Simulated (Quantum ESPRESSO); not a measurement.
Consider NdS2 (P4/nmm).

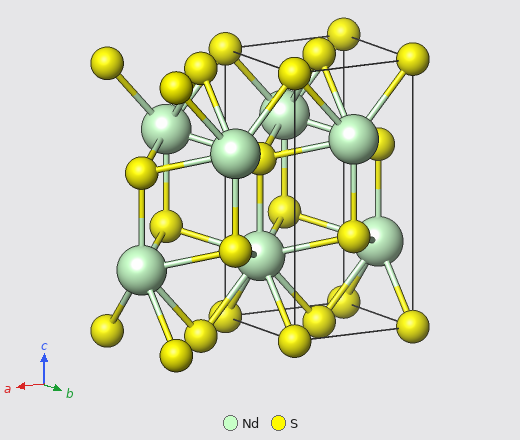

The structure (neodymium light green, sulfur yellow). 2×1×1 cells are drawn. Some periodic images of atoms are drawn too.

```
CELL_PARAMETERS angstrom
4.02200 0.00000 0.00000
0.00000 4.02200 0.00000
0.00000 0.00000 8.03100
ATOMIC_POSITIONS crystal
Nd 0.50000 0.00000 0.72700
Nd 0.00000 0.50000 0.27300
S 0.50000 0.00000 0.36400
S 0.00000 0.50000 0.63600
S 0.50000 0.50000 0.00000
S 0.00000 0.00000 0.00000
```

Absorber: atom 5, with 4 S at 2.84 Å and 4 Nd at 2.98 Å (8-fold, site symmetry -4m2). Method: Quantum ESPRESSO XSpectra, LDA, excited-electron core hole (neutral cell), 12-atom cell with 5.7 Å between holes, 6×6×6 k points, dipole transitions, Lorentzian half width 0.3 eV up to 4 eV, rising linearly to 2.5 eV at 25 eV, without spin-orbit coupling.

**Question.** Where do the maxima of the S K edge fall?

Main maxima up to 24 eV above the zero (height): 0.1 eV (2.11), 4.2 eV (1.63), 10.7 eV (1.25) and 16.2 eV (1.11). A K edge sees empty p states on the absorber. The total-energy difference is 2473.26 eV. One term is added: -16.82 eV, since the hole is spin-paired here and a spin-polarised one costs that much less in the free atom (computed apart). The photon energy is then 2456.44 eV. The functional leaves an error in such absolute values: in the free atom LDA prices this hole 9.1 eV below PBE (computed apart), and PBE is itself good to a few eV.

The S K spectrum (energy from the energy zero of the input (xe0, at the border of filled and empty states); intensity scaled to a mean of 1 over the first 20 eV; the points at xe0, where the cut of filled states can leave a spike, are interpolated; polarised curves are means over the symmetry-equivalent atoms):

```csv
E (eV),isotropic,ε ⊥ c,ε ∥ c
-2.0,0.07,0.09,0.03
-0.5,0.52,0.75,0.06
1.0,0.63,0.86,0.17
2.5,0.55,0.44,0.77
4.0,1.58,1.11,2.52
5.5,0.77,0.55,1.22
7.0,0.58,0.41,0.91
8.5,0.96,0.77,1.33
10.0,1.23,1.11,1.46
11.5,1.21,1.26,1.10
13.0,0.99,1.09,0.80
14.5,1.01,1.08,0.87
16.0,1.11,1.14,1.06
17.5,1.07,1.03,1.14
19.0,1.02,0.96,1.12
20.5,1.00,0.94,1.14
22.0,1.01,0.95,1.13
23.5,1.03,1.02,1.04
25.0,1.05,1.10,0.95
26.5,1.08,1.16,0.91
28.0,1.09,1.19,0.88
29.5,1.08,1.18,0.87
31.0,1.05,1.13,0.89
```

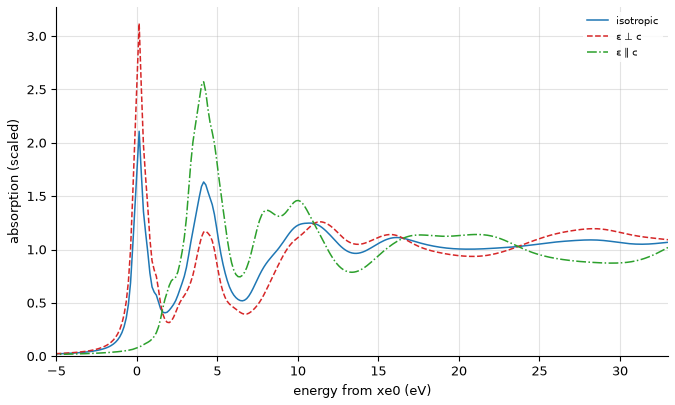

The S K edge.

The run has no spin polarisation, although Nd can carry a moment. Lanthanide 4f electrons are frozen in the core. The unit cell's mesh shows no gap over 0.35 eV. That is right for a metallic compound; for a small-gap or correlated insulator it would be the fault of the functional or of the assumed magnetic order, and the hole would be screened too well. The crystal has 2 inequivalent S sites and not all are shown here, while a measurement adds them all. The holes are only 5.7 Å apart, so the shape is probably not converged with cell size; no larger cell was run here. The structure is a published determination, not relaxed.

Measured cost of this study's runs, whether or not they are used above (LDA, NdS2, cutoff 44 Ry), on shared hosts:

| program | run | atoms | k-mesh | core hole | hardware | wall time |
| --- | --- | --- | --- | --- | --- | --- |
| Quantum ESPRESSO's pw.x | SCF | 6 | 7×7×4 | – | 4 MPI ranks of Intel Xeon Platinum 8259CL at 2.50GHz (Skylake/Cascade Lake) | 34 s |
| Quantum ESPRESSO's pw.x | SCF | 12 | 5×5×5 | XCH | 4 MPI ranks of Intel Xeon Platinum 8259CL at 2.50GHz (Skylake/Cascade Lake) | 66 s |
| Quantum ESPRESSO's xspectra.x | a stored spectrum broadened anew | 12 | 6×6×6 | XCH | 1 thread of Intel Xeon Platinum 8259CL at 2.50GHz (Skylake/Cascade Lake) | 7.9 s |

Each time is that of one step. Some steps read the files of earlier runs, which need not all be listed here.

[Banner, clock and machine lines of the logs are left out without a mark of their own.]

[Logs are printed without paths, hosts, clocks, repeated set-up lines and the standing remarks that a program may print on its own settings, such as how far it seeks lower states.]

[Hosts, paths, dates, database ids (printed as entryN), source tags and the programs' standing remarks are cut or masked in the printed files.]

[Lists of maxima count a maximum above −3 eV only where it reaches 4 % of the highest in the window and stands out from its surroundings by 2 % of it (1.5 % where it reaches 55 %); shoulders and weaker maxima are passed over, and of the rest the first, up to two pre-edge ones and the few strongest are named.]

[This study's Quantum ESPRESSO runs used version 7.5.]
